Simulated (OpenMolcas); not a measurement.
**Nb²⁺ among point charges: CASSCF levels and susceptibility**

Aim: the splitting of the states of Nb²⁺ in the field of 6 point charges, its lowest levels with spin-orbit coupling and its magnetic susceptibility.

Program: OpenMolcas 26.06. Level of theory: state-averaged CASSCF, spin-orbit coupling by RASSI with atomic mean-field integrals. These are calculated values, not measurements, unless marked.

1 further run of the same task is left out (it didn't finish).

## (1) The system

| Item | Value |
| --- | --- |
| Species | Nb²⁺ (niobium, Z = 41, 39 electrons) |
| Basis | ANO-RCC-VDZP [6s5p3d1f], 43 functions |
| Scalar Hamiltonian | DKH2, point nucleus |
| Inactive shells | 1s 2s 2p 3s 3p 3d 4s 4p |
| Active space | 3 electrons in 5 orbitals (4d) |
| Some configurations of this space | 4d³ |
| Orbitals | optimised for each spin and parity, averaged over all roots |

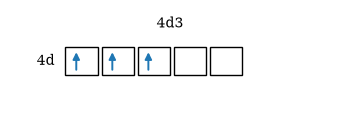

Occupation of the outer shells (arrows by Hund's rule).

The ion sits among 6 point charges of -1.7 e arranged as a trigonal prism (D3h), 2.04 Å from the ion, with a polar angle of 47.6° against the regular 49.1°. The active orbitals were held to one l.

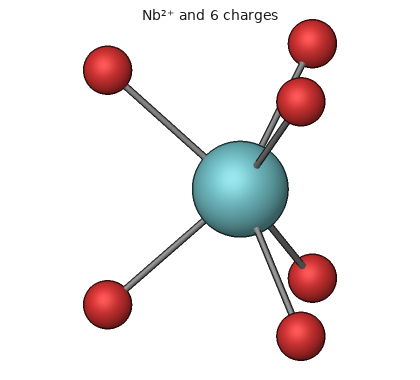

The ion and the point charges (red).

Each step is its own input file, run in one work folder so that later steps find the files of earlier ones. Labels, J, g values, rates, χT and fits are worked out afterwards by a script from the matrices that RASSI stores.

## (2) GATEWAY and SEWARD: basis and integrals

Input file a.inp:

```
&GATEWAY
Coord
1

Nb 0.0 0.0 0.0
Basis=ANO-RCC-VDZP
Group=NoSym
NoMove
AngMom=0.0 0.0 0.0
AMFI
XField
6 Angstrom 0
1.507097 0.000000 1.374867 -1.700000
-0.753548 1.305184 1.374867 -1.700000
-0.753548 -1.305184 1.374867 -1.700000
1.507097 0.000000 -1.374867 -1.700000
-0.753548 1.305184 -1.374867 -1.700000
-0.753548 -1.305184 -1.374867 -1.700000
&SEWARD
```

On the command line:

```sh
$ OMP_NUM_THREADS=1 MOLCAS_MEM=1689 MOLCAS_PROJECT=a pymolcas a.inp > a.log
```

The log of the run:

```text
Basis set label: NB.ANO-RCC...6S5P3D1F.

      Electronic valence basis set:
      ------------------
      Associated Effective Charge  41.000000 au
      Associated Actual Charge     41.000000 au
      Nuclear Model: Point charge

      Shell  nPrim  nBasis  Cartesian Spherical Contaminant
         s      21       6        X
         p      18       5        X
         d      13       3                 X
         f       6       1                 X
                  Relativistic Douglas-Kroll-Hess integrals:
                    - DKH order of Hamiltonian: 2
                    - DKH order of Properties : 0
                  Atomic mean-field integrals
```

## (3) CASSCF: quartets, 10 roots

Input file a.inp:

```
&RASSCF
FileOrb=start.orb
Symmetry=1
Spin=4
nActEl=3 0 0
Inactive=18
Ras2=5
CIRoot=10 10 1
SDav=10
CIMx=300
Iter=120 100
PrWF=0.3
OrbListing=Nothing
MaxOrb=0
SupSym
1
15 10 11 12 13 14 19 20 21 22 23 32 33 34 35 36
>>> COPY $Project.JobIph JOB001
```

On the command line:

```sh
$ OMP_NUM_THREADS=1 MOLCAS_MEM=1689 MOLCAS_PROJECT=a pymolcas a.inp > a.log
```

start.orb holds the contracted functions of the basis, ordered by shell, or the orbitals of the step before.

The log of the run (excerpt; [...] marks lines left out):

```text
[...]
      Number of active orbitals                  5
[...]
      Spin quantum number                      1.5
[...]
      Active orbitals                            5
[...]
      Number of CSFs                            10
      Number of root(s) required                10
[...]
      Convergence after  8 iterations
[...]
      Natural orbitals and occupation numbers for root  1
      sym 1:   0.993442   0.006558   1.000000   0.006558   0.993442
      Natural orbitals and occupation numbers for root  2
      sym 1:   0.911228   1.000000   0.088772   0.088772   0.911228
      Natural orbitals and occupation numbers for root  3
      sym 1:   0.911228   0.088772   0.088772   0.911228   1.000000
::    RASSCF root number  1 Total energy:  -3821.52391676
::    RASSCF root number  2 Total energy:  -3821.47197442
::    RASSCF root number  3 Total energy:  -3821.47197436
[...]
::    RASSCF root number  7 Total energy:  -3821.41630735
::    RASSCF root number  8 Total energy:  -3821.39187480
::    RASSCF root number  9 Total energy:  -3821.39187478
::    RASSCF root number 10 Total energy:  -3821.31290585
```

## (4) CASSCF: doublets, 40 roots

Input file a.inp:

```
&RASSCF
FileOrb=start.orb
Symmetry=1
Spin=2
nActEl=3 0 0
Inactive=18
Ras2=5
CIRoot=40 40 1
SDav=40
CIMx=300
Iter=120 100
PrWF=0.3
OrbListing=Nothing
MaxOrb=0
SupSym
1
15 10 11 12 13 14 19 20 21 22 23 32 33 34 35 36
>>> COPY $Project.JobIph JOB002
```

The log of the run (excerpt; [...] marks lines left out):

```text
[...]
      Number of active orbitals                  5
[...]
      Spin quantum number                      0.5
[...]
      Active orbitals                            5
[...]
      Number of CSFs                            40
      Number of root(s) required                40
[...]
      Convergence after  7 iterations
[...]
      Natural orbitals and occupation numbers for root  1
      sym 1:   0.998854   0.002288   0.997712   0.002288   0.998858
      Natural orbitals and occupation numbers for root  2
      sym 1:   0.998859   0.002288   0.997712   0.002288   0.998853
      Natural orbitals and occupation numbers for root  3
      sym 1:   1.673638   0.024004   0.295256   0.024004   0.983099
::    RASSCF root number  1 Total energy:  -3821.48038656
::    RASSCF root number  2 Total energy:  -3821.48038656
::    RASSCF root number  3 Total energy:  -3821.47296492
[...]
::    RASSCF root number 27 Total energy:  -3821.33620483
::    RASSCF root number 28 Total energy:  -3821.33620483
::    RASSCF root number 29 Total energy:  -3821.32997201
::    RASSCF root number 30 Total energy:  -3821.32231401
```

## (5) RASSI: spin-orbit coupling between the states

Input file a.inp:

```
&RASSI
NrOfJobIphs=2 10 40
1 2 3 4 5 6 7 8 9 10
1 2 3 4 5 6 7 8 9 10 11 12 13 14 15 16 17 18 19 20 21 22 23 24 25 26 27
28 29 30 31 32 33 34 35 36 37 38 39 40
IphNames
JOB001
JOB002
EJob
SpinOrbit
DIPRint=1.0
SOCoupling=1000.0
Subsets=2
Property=9
'ANGMOM' 1 'ANGMOM' 2 'ANGMOM' 3 'MLTPL  1' 1 'MLTPL  1' 2 'MLTPL  1' 3
'AMFI' 1 'AMFI' 2 'AMFI' 3
SOProperty=3
'ANGMOM' 1 'ANGMOM' 2 'ANGMOM' 3
```

The log of the run (excerpt; [...] marks lines left out):

```text
SPIN-FREE ENERGIES:
  (Shifted by EMIN (a.u.) =      -3821.5239167571)
 SF State       Relative EMIN(au)   Rel lowest level(eV)    D:o, cm**(-1)      L_eff
     1             0.0000000000        0.0000000000              0.0000         2.7
    11             0.0435301952        1.1845169553           9553.7735         4.5
    12             0.0435301952        1.1845169553           9553.7735         4.5
    13             0.0509518339        1.3864700321          11182.6350         3.0
    14             0.0509518517        1.3864705162          11182.6389         3.0
     2             0.0519423391        1.4134230520          11400.0257         2.7
     3             0.0519424011        1.4134247383          11400.0393         2.7
    15             0.0578348451        1.5737663093          12693.2813         2.8
    16             0.0627167818        1.7066105745          13764.7426         2.5
     4             0.0806945328        2.1958100997          17710.4028         3.0
[...]
Eigenvalues of complex Hamiltonian:
   -----------------------------------
  (Shifted by EMIN (a.u.) =      -3821.5239167571)
 SO State       Relative EMIN(au)   Rel lowest level(eV)    D:o, cm**(-1)     J-value
     1            -0.0003550912        0.0000000000              0.0000         3.1
     2            -0.0003550912        0.0000000000              0.0000         3.1
     3            -0.0001495372        0.0055934067             45.1139         2.9
     4            -0.0001495372        0.0055934067             45.1139         2.9
     5             0.0432508782        1.1865788755           9570.4041         2.6
     6             0.0432508782        1.1865788755           9570.4041         2.6
     7             0.0433080750        1.1881352776           9582.9573         2.6
     8             0.0433080750        1.1881352776           9582.9573         2.6
     9             0.0484721095        1.3286558168          10716.3319         2.5
    10             0.0484721095        1.3286558168          10716.3319         2.5
    11             0.0505030490        1.3839204947          11162.0716         2.8
[...]
```

Time for these steps: 9.1 s (1 thread, shared host).

States without spin-orbit coupling:

| state | degeneracy | E (cm-1) | free-ion L (%) |
| --- | --- | --- | --- |
| 4A2 | 1 | 0 | F (86) |
| 2E | 2 | 9554 | H (55) |
| 2E | 2 | 11183 | D (38) |
| 4E | 2 | 11400 | F (81) |
| 2A1 | 1 | 12693 | D (64) |
| 2A2 | 1 | 13765 | P (55) |
| quartet | 2 | 17710 | F (100) |
| 2E | 2 | 20496 | H (100) |
| doublet | 2 | 21285 | G (70) |
| 2E | 2 | 21864 | H (47) |
| 2E | 2 | 22366 | D (55) |
| 4E | 2 | 23618 | P (81) |
| 2E | 2 | 25268 | G (65) |
| 4E | 2 | 28980 | F (100) |
| doublet | 2 | 29577 | H (72) |
| 2E | 2 | 30860 | H (62) |
| 2E | 2 | 32918 | P (48) |
| doublet | 2 | 36444 | F (86) |
| 2E | 2 | 41044 | G (48) |
| 2E | 2 | 41198 | G (55) |
| 2A1 | 1 | 42566 | G (58) |
| 2A2 | 1 | 44247 | H (53) |
| 4A2 | 1 | 46312 | P (86) |
| 2E | 2 | 51098 | D (51) |

With spin-orbit coupling:

```json
{"E (cm-1)": "0.0", "Degeneracy": "2", "Label": "E1/2", "2S+1": "4", "g": "2.00 3.71 3.71"}
{"E (cm-1)": "45.1", "Degeneracy": "2", "Label": "E3/2", "2S+1": "4", "g": "0.00 0.00 6.00"}
{"E (cm-1)": "9570", "Degeneracy": "2", "Label": "E3/2", "2S+1": "2", "g": "0.00 0.00 10.00"}
{"E (cm-1)": "9583", "Degeneracy": "2", "Label": "E1/2", "2S+1": "2", "g": "0.00 0.00 6.01"}
{"E (cm-1)": "10716", "Degeneracy": "2", "Label": "E1/2", "2S+1": "2", "g": "0.00 0.00 6.40"}
{"E (cm-1)": "11162", "Degeneracy": "2", "Label": "E1/2", "2S+1": "4", "g": "1.64 1.64 3.73"}
{"E (cm-1)": "11230", "Degeneracy": "2", "Label": "E3/2", "2S+1": "2", "g": "0.00 0.00 2.91"}
{"E (cm-1)": "11344", "Degeneracy": "2", "Label": "E1/2", "2S+1": "4", "g": "0.27 1.94 1.94"}
{"E (cm-1)": "11788", "Degeneracy": "2", "Label": "E3/2", "2S+1": "4", "g": "0.00 0.00 3.09"}
{"E (cm-1)": "11984", "Degeneracy": "2", "Label": "E1/2", "2S+1": "4", "g": "0.00 0.00 7.60"}
{"E (cm-1)": "12618", "Degeneracy": "2", "Label": "E1/2", "2S+1": "2", "g": "1.29 1.29 1.97"}
{"E (cm-1)": "14026", "Degeneracy": "2", "Label": "E1/2", "2S+1": "2", "g": "1.58 1.58 2.03"}
{"E (cm-1)": "17037", "Degeneracy": "2", "Label": "E3/2", "2S+1": "4", "g": "0.00 0.00 0.02"}
{"E (cm-1)": "17515", "Degeneracy": "2", "Label": "E1/2", "2S+1": "4", "g": "0.00 0.00 4.01"}
{"E (cm-1)": "17999", "Degeneracy": "2", "Label": "E1/2", "2S+1": "4", "g": "0.00 0.00 8.00"}
{"E (cm-1)": "18489", "Degeneracy": "2", "Label": "E3/2", "2S+1": "4", "g": "0.00 0.00 12.00"}
{"E (cm-1)": "20310", "Degeneracy": "2", "Label": "E3/2", "2S+1": "2", "g": "0.00 0.00 8.01"}
{"E (cm-1)": "20863", "Degeneracy": "2", "Label": "E1/2", "2S+1": "2", "g": "0.00 0.00 12.00"}
{"E (cm-1)": "21177", "Degeneracy": "2", "Label": "E1/2", "2S+1": "2", "g": "0.00 0.00 8.01"}
{"E (cm-1)": "21530", "Degeneracy": "2", "Label": "E1/2", "2S+1": "2", "g": "0.00 0.00 4.03"}
{"E (cm-1)": "21648", "Degeneracy": "2", "Label": "E3/2", "2S+1": "2", "g": "0.00 0.00 2.04"}
{"E (cm-1)": "21908", "Degeneracy": "2", "Label": "E1/2", "2S+1": "2", "g": "0.00 0.25 0.25"}
{"E (cm-1)": "22106", "Degeneracy": "2", "Label": "E1/2", "2S+1": "2", "g": "0.00 0.00 6.10"}
{"E (cm-1)": "22957", "Degeneracy": "2", "Label": "E3/2", "2S+1": "2", "g": "0.00 0.00 4.00"}
```

The table of states holds 24 of 29 computed; the rest, higher up, is left out. Labels of spin-orbit levels are those of the rotation subgroup (D3 for D3h). Principal g values are given for doublets only; a zero marks a field direction without first-order Zeeman splitting.

Powder χT (cm³ K/mol): 1.03 at 2 K, 1.09 at 5 K, 1.19 at 10 K, 1.36 at 20 K, 1.59 at 50 K, 1.67 at 100 K, 1.70 at 150 K, 1.71 at 200 K, 1.73 at 250 K, 1.74 at 300 K.

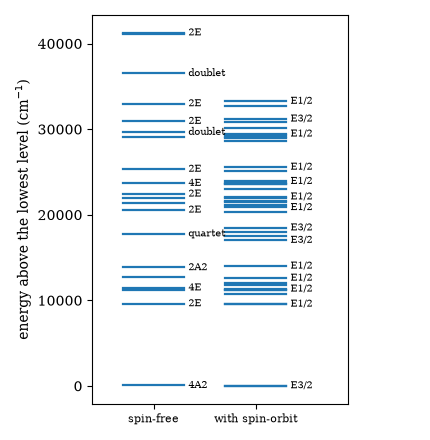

The states in the field without (left) and with (right) spin-orbit coupling.

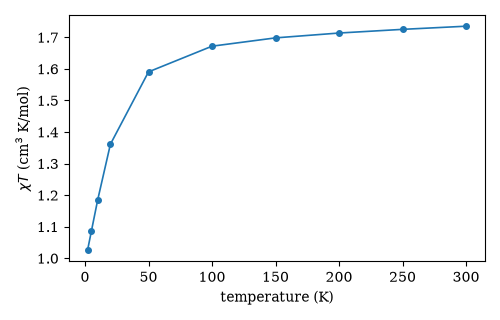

χT against temperature.

## (6) Summary of results

| quantity | value |
| --- | --- |
| method | CASSCF |
| spin-free ground state | 4A2, 1-fold in its orbital part |
| first state of the same spin within the active space | 4E at 11400 cm⁻¹ |
| lowest level | 2-fold E1/2, g = 2.00, 3.71, 3.71 |
| next level | 45.1 cm⁻¹ |
| χT at 300 K | 1.74 cm³ K/mol |
| effective moment at 300 K | 3.73 μB |

**Reading.** The spin-free ground state (4A2) comes to 86 % from free-ion F terms and keeps the highest spin of the shell. χT at 300 K is 1.74, against 1.88 cm³ K/mol for the spin alone; near agreement at one temperature doesn't show that the orbital moment is quenched. The field of point charges can differ much from that of real complexes. This is an electrostatic model: the charges have no orbitals.

Cost: the OpenMolcas run behind this needed 9.1 s of wall time on one thread (processor not recorded).
